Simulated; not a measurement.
# Geometry relaxation, with input and output: H2

The run: geometry relaxation of H2. Method and program: RKS PBE0-D4/def2-TZVP.

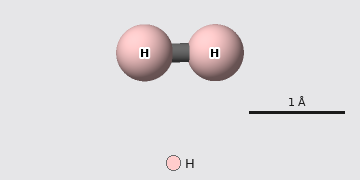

**Figure 1.** The starting structure (ball-and-stick view, seen on its broad side).

## Key numbers

```tsv
quantity	value
outcome	converged
total energy	−31.7903 eV
mean-field energy	−31.7887 eV
dispersion energy	−0.0016 eV
SCF solution under orbital rotations	stable
largest force (length of the vector) at the end	0.002 eV/Å
dipole moment	0.00 D
hardware	8 threads of Intel Xeon, 31 GiB of memory available, shared host
peak memory	0.51 GiB
```

## Input file
```yaml
crystal:
  periodic: [false, false, false]
  atoms:
    - {symbol: H, position_ang: [2.429322, 1.110131, -0.576236]}
    - {symbol: H, position_ang: [2.805080, 1.751355, -0.664352]}
basis:
  gaussian: {orbitals: def2-TZVP}
hamiltonian: {xc: pbe0, dispersion: d4}
relax: {f_tol: 0.005, max_steps: 200}
```

Launched with:
```bash
dft run in.yaml --threads 8 --pin off --events-out ev --progress --plain --max-ram 19148MiB
```

## The program's output
```
Functional definition: PBE0
  name "PBE0"
  cite "Adamo & Barone, J. Chem. Phys. 110, 6158 (1999) doi:10.1063/1.478522"
  cite "Perdew, Burke & Ernzerhof, Phys. Rev. Lett. 77, 3865 (1996) doi:10.1103/PhysRevLett.77.3865"
  parent pbe
  parameter a = 0.25
  parameter kappa = 0.804
  parameter beta = 0.06672455060314922
  exchange = (1 - a)*pbe_x(kappa = kappa, mu = beta*pi^2/3) + a*exact_x
  correlation = pbe_c(beta = beta)
88 factors; their error is unknown
mean field evaluation 1: about -31.7049 eV, gradient 5.0e0 eV
mean field evaluation 2: about -31.7887 eV, gradient 7.3e-1 eV
mean field evaluation 4: about -31.7885 eV, gradient 6.0e-2 eV
mean field evaluation 8: about -31.7886 eV, gradient 1.7e-5 eV
mean field -31.78855696 eV, -1.1682079211 hartree, gradient 1.7e-5 eV, S^2 0.000000; 0 other end points of the search recorded, 0 dependent functions left out
the calculation of the forces begins
reference -31.78857283 eV, -1.1682085046 hartree; 1, 1 occupied and 11, 11 virtual orbitals, 88 factors
relax step   1: F+E_penalty+E_count = -31.79016429 eV  Δ(F+E_penalty+E_count) = +0.000e0 eV  max|allowed force component| = 7.063e-2 eV/Å  Δτ_max = 0.0000 Å  (15 SCF iters, accepted)
these checks for a lower state are left out or cut short: starts, cluster_reference, orbital_swaps, neighbouring_geometries, increment
88 factors; their error is unknown
mean field evaluation 16: about -31.7887 eV, gradient 9.2e-6 eV
mean field -31.78865270 eV, -1.1682114395 hartree, gradient 9.2e-6 eV, S^2 0.000000; 0 other end points of the search recorded, 0 dependent functions left out
the calculation of the forces begins
reference -31.78866856 eV, -1.1682120225 hartree; 1, 1 occupied and 11, 11 virtual orbitals, 88 factors
relax step   2: F+E_penalty+E_count = -31.79025925 eV  Δ(F+E_penalty+E_count) = -9.496e-5 eV  max|allowed force component| = 1.542e-3 eV/Å  Δτ_max = 0.0011 Å  (14 SCF iters, accepted)
88 factors; their error is unknown
mean field -31.78865270 eV, -1.1682114395 hartree, gradient 9.3e-6 eV, S^2 0.000000; 1 other end points of the search recorded, 0 dependent functions left out
the calculation of the forces begins
reference -31.78866856 eV, -1.1682120225 hartree; 1, 1 occupied and 11, 11 virtual orbitals, 88 factors
Total energy: -31.79027512 eV, -1.1682710623 hartree
Atom 0 at     2.429887     1.111095    -0.576368 Å, force     0.000904     0.001542    -0.000212 eV/Å
Atom 1 at     2.804515     1.750391    -0.664220 Å, force    -0.000904    -0.001542     0.000212 eV/Å
Dipole moment:     0.000000     0.000000    -0.000000 e Å
```

## Trajectory as extended XYZ (Å, eV, eV/Å), 2 frames, from step=1 to step=2
```
2
Properties=species:S:1:pos:R:3:forces:R:3 step=1 energy=-31.79016
H     2.4293    1.1101   -0.5762    0.0414   0.0706  -0.0097
H     2.8051    1.7514   -0.6644   -0.0414  -0.0706   0.0097
2
Properties=species:S:1:pos:R:3:forces:R:3 step=2 energy=-31.79026
H     2.4299    1.1111   -0.5764    0.0009   0.0015  -0.0002
H     2.8045    1.7504   -0.6642   -0.0009  -0.0015   0.0002
```

Cost: the PBE0-D4/def2-TZVP relaxation behind this (2 atoms in its input) took 0.1 s of wall time on 8 threads of Intel Xeon 6975P-C. The machine was shared, and the program was a development build.
